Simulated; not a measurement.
**Run report: Sn₂Pd₃Au, single-point calculation**

Sn₂Pd₃Au (6 atoms in the cell), computed with DFT r2SCAN, scalar-relativistic, plane waves, PAW, no spin polarisation.

The structure derives from a Materials Project entry. Figures and captions count atoms from 1; the log counts them from 0 in places.

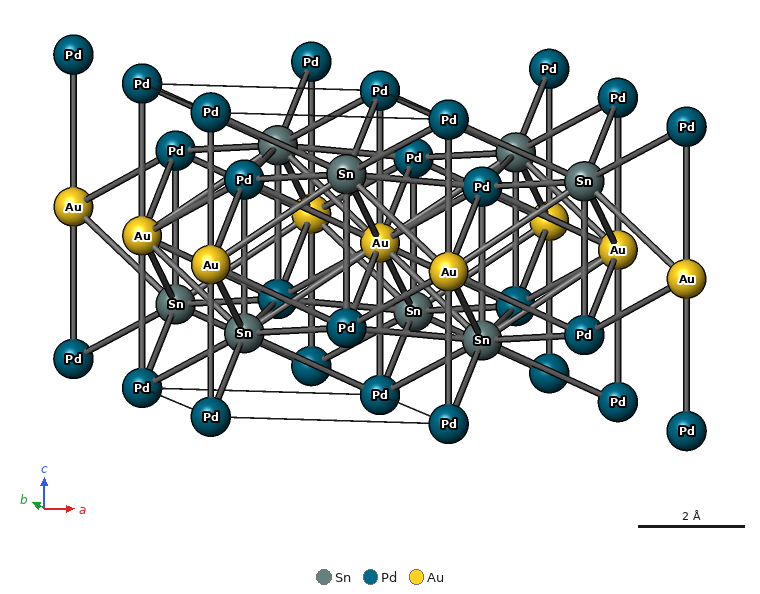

Fig. 1: The structure (ball-and-stick view of the cell of the calculation, repeated 2 × 2 × 1, seen slightly off an axis).

### Input
```yaml
crystal:
  lattice:
    - [4.626068513, 0.0, 0.0]
    - [-2.3130342565, 4.0062928519, 0.0]
    - [0.0, 0.0, 5.793005]
  atoms:
    - { symbol: Sn, position: [0.33333333, 0.66666667, 0.219141] }
    - { symbol: Sn, position: [0.66666667, 0.33333333, 0.780859] }
    - { symbol: Pd, position: [0.33333333, 0.66666667, 0.723779] }
    - { symbol: Pd, position: [0.66666667, 0.33333333, 0.276221] }
    - { symbol: Pd, position: [0.0, 0.0, 0.0] }
    - { symbol: Au, position: [0.0, 0.0, 0.5] }
basis:
  ecutwfc: 500
  fft_grid_basis: typed
kpoints:
  mp_grid: { grid: [9, 9, 6] }
hamiltonian:
  xc: r2scan
  pseudopotentials: { kind: paw }
scf:
  occupations: { method: gaussian, width: 0.05 }
output:
  forces: true
  stress: true
  eigenvalues: true
  bader: true
  write_density: true
  volumetric_format: npy
  elf: true
```

Run on 2 threads of Intel Xeon @ 2.70GHz, 189 GiB of memory available, shared host.

Run as:
```bash
dft run input.yaml --threads 2 --pin off --max-ram 4096MiB --backend cpu --events-out ev --progress --plain --runs-dir out
```

### Log
```
Engine: dft, x86_64-unknown-linux-gnu
Pseudopotentials: kind: paw
Pseudopotential: Sn, paw, valence charge 14, recommended cutoff 500 eV (meta_gga), Sn.paw
Pseudopotential: Pd, paw, valence charge 18, recommended cutoff 500 eV (meta_gga), Pd.paw
Pseudopotential: Au, paw, valence charge 19, recommended cutoff 500 eV (meta_gga), Au.paw
Functional definition: r2SCAN
  parameter k0 = 0.174
  parameter k1 = 0.065
  parameter a1 = 4.9479
  exchange = r2scan_x(k0 = k0, k1 = k1, a1 = a1)
  correlation = r2scan_c
Crystal: 6 atoms, lattice volume = 107.364 Å³
Basis set: ecut = 500 eV, 2763 PW (Γ), exchange–correlation on 144×144×180 points (64 copies of the dense FFT grid, shifted against one another)
Bands: 61, of which v1, the nominal top of the filled ones, is band 51 counted from 1 (50 counted from 0)
Symmetry: 12 space group operations
Space group: P-3m1 (ITA 164), of the structure as read, at distance tolerance 4.8e-5 Å
k-points: 62 of 486
Non-local potential: Sn, projectors of the file, l = 0: 2, l = 1: 2, l = 2: 2, l = 3: 2
Non-local potential: Pd, projectors of the file, l = 0: 2, l = 1: 2, l = 2: 2, l = 3: 1
Non-local potential: Au, projectors of the file, l = 0: 3, l = 1: 2, l = 2: 2, l = 3: 1
PAW form: soft (Blöchl's): semilocal exchange-correlation on the pseudo side does not see the compensation charge
PAW frozen core: Sn, regenerated for the run's functional (the file was generated under x = pbe(κ = 0.804, μ = 0.2195149727645171), c = pbe(β = 0.06672455060314922))
PAW frozen core: Pd, regenerated for the run's functional (the file was generated under x = pbe(κ = 0.804, μ = 0.2195149727645171), c = pbe(β = 0.06672455060314922))
PAW frozen core: Au, regenerated for the run's functional (the file was generated under x = pbe(κ = 0.804, μ = 0.2195149727645171), c = pbe(β = 0.06672455060314922))
PAW one-centre angular grid: Sn, 590 points (default); XC on 249 of its mesh's 2787 points in the sphere
PAW one-centre angular grid: Pd, 590 points (default); XC on 160 Gauss nodes
PAW one-centre angular grid: Au, 590 points (default); XC on 160 Gauss nodes
Initial density: superposition of atomic densities (neutral atoms: chi_scale 0, normalization atom), corrected by the library's trained network
Initial wavefunctions: pseudopotential atomic-orbital guess
Functional: x = r2scan, c = r2scan; τ floored in thin density (d = 2e-4 eV/Å³)
SCF iter   1: F=—  HF=-46200.304994 eV  |F-HF|=—  |Δ(HF+E_count)|=         —  Δρ=1.47e-2  dr2=2.34e-1  dr2_τ=2.67e-2  ethr=1.77e-3  ⟨swp⟩=6.3  Hψ=14709  notcnv=0  defer=21
preconditioner: auto → Kerker (q_TF=auto, 2.701 Å⁻¹)  [metal: Δε(μ)=0.029 eV  Ē_g=14.290 eV  σ=0.050 eV  W_gap=0.30  n_scr=34 (ndim 8)  ℏωp=29.8 eV  f_vac=0.000  D(μ)=2.03/eV (n_scr^D=8)]
SCF iter   2: F=—  HF=-46200.305376 eV  |F-HF|=—  |Δ(HF+E_count)|=   3.82e-4  Δρ=6.48e-3  dr2=2.55e-2  dr2_τ=4.47e-3  ethr=2.31e-4  ⟨swp⟩=2.0  Hψ=5778  notcnv=0  defer=258
SCF iter   3: F=—  HF=-46200.303973 eV  |F-HF|=—  |Δ(HF+E_count)|=   1.40e-3  Δρ=2.68e-3  dr2=7.06e-3  dr2_τ=5.01e-4  ethr=2.53e-5  ⟨swp⟩=2.2  Hψ=5135  notcnv=0  defer=258
SCF iter   4: F=—  HF=-46200.303210 eV  |F-HF|=—  |Δ(HF+E_count)|=   7.63e-4  Δρ=6.57e-4  dr2=3.76e-4  dr2_τ=7.23e-5  ethr=6.99e-6  ⟨swp⟩=2.0  Hψ=4762  notcnv=0  defer=258
SCF iter   5: F=—  HF=-46200.303317 eV  |F-HF|=—  |Δ(HF+E_count)|=   1.07e-4  Δρ=3.18e-4  dr2=1.05e-4  dr2_τ=1.04e-5  ethr=3.72e-7  ⟨swp⟩=2.0  Hψ=5102  notcnv=0  defer=258
SCF iter   6: F=—  HF=-46200.303339 eV  |F-HF|=—  |Δ(HF+E_count)|=   2.17e-5  Δρ=1.40e-4  dr2=2.00e-5  dr2_τ=2.16e-6  ethr=1.04e-7  ⟨swp⟩=2.0  Hψ=5019  notcnv=0  defer=258
SCF iter   7: F=—  HF=-46200.303354 eV  |F-HF|=—  |Δ(HF+E_count)|=   1.51e-5  Δρ=4.25e-5  dr2=3.11e-6  dr2_τ=8.11e-8  ethr=1.98e-8  ⟨swp⟩=2.0  Hψ=5035  notcnv=0  defer=258
SCF iter   8: F=—  HF=-46200.303356 eV  |F-HF|=—  |Δ(HF+E_count)|=   2.04e-6  Δρ=9.49e-6  dr2=2.08e-7  dr2_τ=4.29e-9  ethr=3.07e-9  ⟨swp⟩=2.0  Hψ=5036  notcnv=0  defer=258
SCF iter   9: F=-46200.303356 eV  HF=-46200.303356 eV  |F-HF|=1.25e-8  |Δ(HF+E_count)|=   8.62e-8  Δρ=3.88e-6  dr2=3.34e-8  dr2_τ=5.59e-10  ethr=9.90e-11  ⟨swp⟩=9.9  Hψ=16333  notcnv=0
SCF 1 converged in 9 iterations: F = -46200.303356 eV  dr2 = 3.34e-8
  greatest PAW one-centre occupation: 1.003 electrons in one spin orbital (limit 2), on the Pd atom at site 4 (counted from 0), in its partial waves of l = 0
SCF converged after 9 iterations
Free energy (F): -46200.303356 eV
Harris-Foulkes:  -46200.303356 eV  (|F-HF|=1.25e-8)
Internal energy: -46200.301217 eV  (E = F + TS)
E sigma→0 (E₀):  -46200.302287 eV
Entropy (-TS):   -0.002139 eV (-0.356 meV/atom)
Fermi energy:    17.273437 eV
--- Per-component energies (eV) ---
  E_band       = -914.684674
  E_kinetic    = 2528.268075
  E_local      = -9106.964231  (includes V_loc(G=0)·N_el)
  E_nonlocal   = 666.488731
  E_hartree    = 4142.402401
  E_xc         = -1446.897803
  E_vxc        = -1213.047178  (∫ρ·V_xc dr)
  E_paw        = -29375.179429  (= ΣΔE_a)
  E_vpaw       = -2160.474241  (= ΣTr[D̂ρ^β])
  E_aug_tail   = 0.001061  (compensation charges beyond the density's cutoff)
  E_vtau       = 86.235095  (kinetic-family band-sum trace: ∫τ·v_τ [+ j·A + Jᵃ·Aᵃ] dr)
  E_ewald      = -13608.358077
  E_core_change = -0.061944  (= ΣΔE_core)
  E_smearing   = -0.002139  (= −TS)
  E_closure    = 0.000000  (closes the sum)
  Σ components = -46200.303356   (vs F -46200.303356, Δ=0.00e0)
--- Forces (eV/Å), atoms counted from 1 ---
  atom   1  Sn     0.00000000    -0.00000000    -0.10129383
  atom   2  Sn     0.00000000     0.00000000     0.10129383
  atom   3  Pd    -0.00000000    -0.00000000    -0.03083108
  atom   4  Pd     0.00000000     0.00000000     0.03083108
  atom   5  Pd    -0.00000000     0.00000000     0.00000000
  atom   6  Au    -0.00000000     0.00000000     0.00000000
  max |Σ_I F_I| component: 1.85e-17 eV/Å
--- Stress (GPa, compression-positive) ---
       -4.195292       0.000000       0.000000
        0.000000      -4.195292       0.000000
        0.000000       0.000000      -3.496222
  P = ⅓ Tr σ = -3.9623 GPa (-39.623 kbar)
--- Band table (eV; the first three rows and the last of 62) ---
  k-point 0: bands = ["-90.5153", "-69.6859", "-69.6855", "-69.3400", "-41.3784", "-41.3784", "-41.3662", "-34.6487", "-34.6487", "-34.6472", "-34.6472", "-34.5594", "-34.5545", "-34.2826", "-34.2826", "-34.2407", "-5.1512", "-5.1372", "-5.1272", "-5.1272", "-5.1052", "-5.1052", "-5.0939", "-5.0939", "-5.0647", "-5.0647", "6.3263", "9.3613", "11.4226", "11.4226", "11.5506", "11.9476", "12.1469", "12.1469", "12.9874", "12.9874", "13.1477", "13.1477", "14.3060", "14.3060", "14.4533", "14.4533", "14.5706", "15.0952", "15.0952", "15.6061", "15.6061", "15.7355", "16.7325", "18.7523", "19.4777", "20.1421", "20.1421", "20.1895", "20.1895", "20.3260", "21.5265", "21.5265", "24.6761", "24.8279", "24.8279"]
  k-point 1: bands = ["-90.5153", "-69.6859", "-69.6856", "-69.3400", "-41.3784", "-41.3784", "-41.3661", "-34.6489", "-34.6489", "-34.6470", "-34.6470", "-34.5593", "-34.5547", "-34.2826", "-34.2826", "-34.2410", "-5.1497", "-5.1351", "-5.1257", "-5.1257", "-5.1067", "-5.1067", "-5.0929", "-5.0929", "-5.0653", "-5.0653", "6.4646", "9.0258", "11.4706", "11.4706", "11.7112", "12.0600", "12.1414", "12.1414", "12.7203", "12.7203", "13.3402", "13.3402", "14.3159", "14.3159", "14.4090", "14.4959", "14.4959", "15.0949", "15.0949", "15.4771", "15.5733", "15.5733", "17.0811", "18.5569", "19.4785", "20.2103", "20.2103", "20.3117", "20.3117", "20.7342", "21.4666", "21.4666", "23.7467", "24.1234", "24.1234"]
  k-point 2: bands = ["-90.5153", "-69.6858", "-69.6856", "-69.3400", "-41.3784", "-41.3784", "-41.3659", "-34.6493", "-34.6493", "-34.6466", "-34.6466", "-34.5590", "-34.5551", "-34.2826", "-34.2826", "-34.2414", "-5.1467", "-5.1310", "-5.1220", "-5.1220", "-5.1105", "-5.1105", "-5.0911", "-5.0911", "-5.0665", "-5.0665", "6.8668", "8.2965", "11.5927", "11.5927", "12.0395", "12.1369", "12.1369", "12.3072", "12.4026", "12.4026", "13.4561", "13.4561", "14.0867", "14.3374", "14.3374", "14.6429", "14.6429", "15.0271", "15.0466", "15.0466", "15.5122", "15.5122", "17.1153", "18.8290", "19.9717", "20.3550", "20.3550", "20.5793", "20.5793", "21.2045", "21.4704", "21.4704", "22.9676", "23.0032", "23.0032"]
  k-point 61: bands = ["-90.5153", "-69.6857", "-69.6857", "-69.3401", "-41.3786", "-41.3786", "-41.3659", "-34.6498", "-34.6487", "-34.6487", "-34.6463", "-34.5575", "-34.5575", "-34.2822", "-34.2822", "-34.2410", "-5.1344", "-5.1344", "-5.1220", "-5.1085", "-5.1085", "-5.1067", "-5.1028", "-5.0873", "-5.0873", "-5.0762", "8.8631", "8.8631", "11.5017", "11.5017", "11.7635", "12.3031", "12.3564", "12.3564", "12.5182", "12.8645", "12.8645", "13.6917", "13.7127", "13.7127", "14.0362", "14.1501", "14.1501", "14.5599", "14.9292", "14.9292", "14.9549", "15.2517", "15.2517", "15.6873", "16.4088", "16.4088", "22.5709", "22.5709", "22.6598", "23.0612", "23.0612", "23.9945", "25.5143", "25.5143", "25.6850"]
--- Bader charges: 6 sites ---
  site symbol  charge [e]  shift [e]
     0     Sn      0.7216     0.0006
     1     Sn      0.7216     0.0006
     2     Pd     -0.4087     0.0006
     3     Pd     -0.4087     0.0006
     4     Pd     -0.2568     0.0000
     5     Au     -0.3689     0.0000
  estimated error of the sums over rays = 7.9e-4 e
```

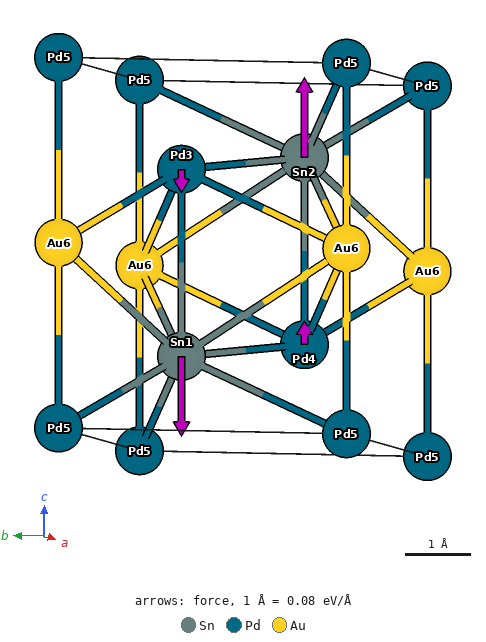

Fig. 2: Forces on the atoms as pink arrows (ball-and-stick view of the cell of the calculation, seen at an oblique angle; atoms are numbered from 1 in the order of the input). The largest act on Sn1, Sn2 (0.10 eV/Å); Pd3, Pd4 (0.03 eV/Å). The geometry is not a stationary point of this energy.

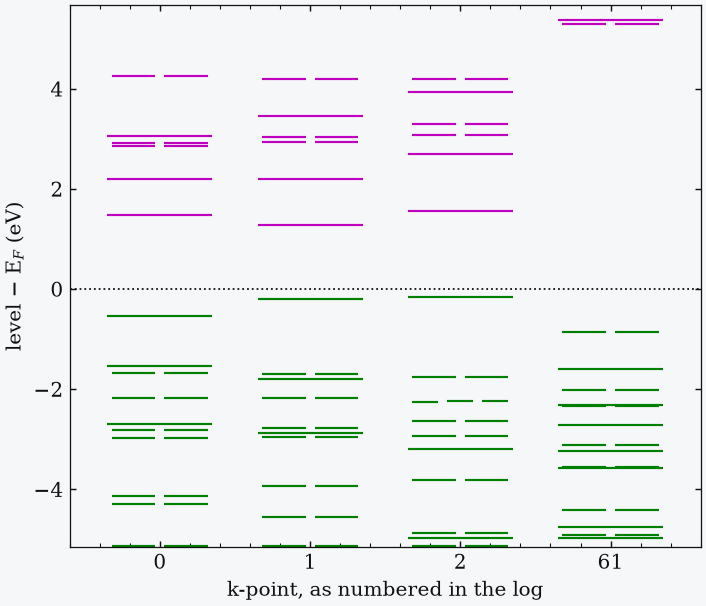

Fig. 3: Kohn–Sham levels near the Fermi level (dotted) at the few k-points that the log prints; levels within 0.02 eV of each other stand side by side. The system is metallic on the full mesh.

### Key numbers

```json
{"quantity": "outcome", "value": "converged"}
{"quantity": "space group (tolerance 0.01 Å)", "value": "P-3m1 (164)"}
{"quantity": "electrons treated", "value": "101"}
{"quantity": "free energy", "value": "−46200.3034 eV"}
{"quantity": "Fermi energy", "value": "17.273 eV"}
{"quantity": "gap on the k-point mesh", "value": "none (metallic)"}
{"quantity": "pressure", "value": "−3.96 GPa"}
{"quantity": "largest force (length of the vector)", "value": "0.101 eV/Å"}
{"quantity": "wall time", "value": "50 s (CPU time 97 s)"}
{"quantity": "peak memory", "value": "0.89 GiB"}
```

### Remarks

Spin–orbit coupling is left out, which matters for Au.
